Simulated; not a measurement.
# Neighbours in LaB₆, shell by shell

LaB₆, cubic, space group Pm3̄m (No. 221), with a = 4.130 Å. Cell and atoms were relaxed with PBEsol.

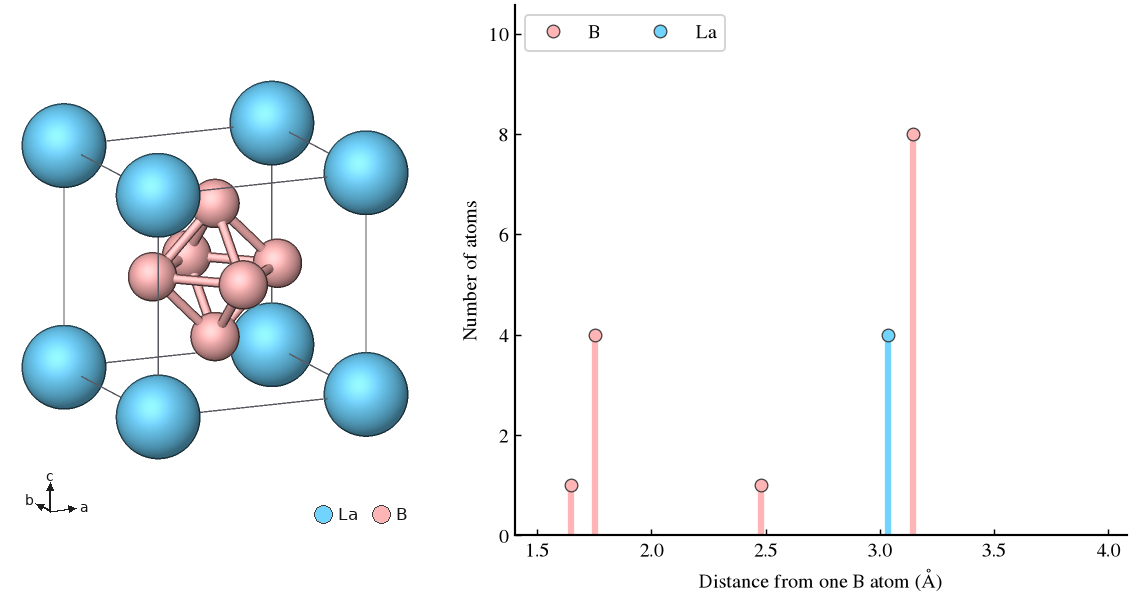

Counting outward from one B, the atoms come in shells: 1 B at 1.65 Å, 4 B at 1.75 Å, 1 B at 2.48 Å and 4 La at 3.03 Å. A pair distribution function has its peaks at these distances, each broadened by the atoms' motion. The nearest atoms are B themselves.

| distance (Å) | element | atoms |
| --- | --- | --- |
| 1.649 | B | 1 |
| 1.754 | B | 4 |
| 2.481 | B | 1 |
| 3.034 | La | 4 |
| 3.144 | B | 8 |

Run time: 7.7 s on 4 threads of Arm Neoverse V1, shared host (cell relaxation, PBEsol, LaB6, 7 atoms, k-mesh 8×8×8, cutoff 420 eV).
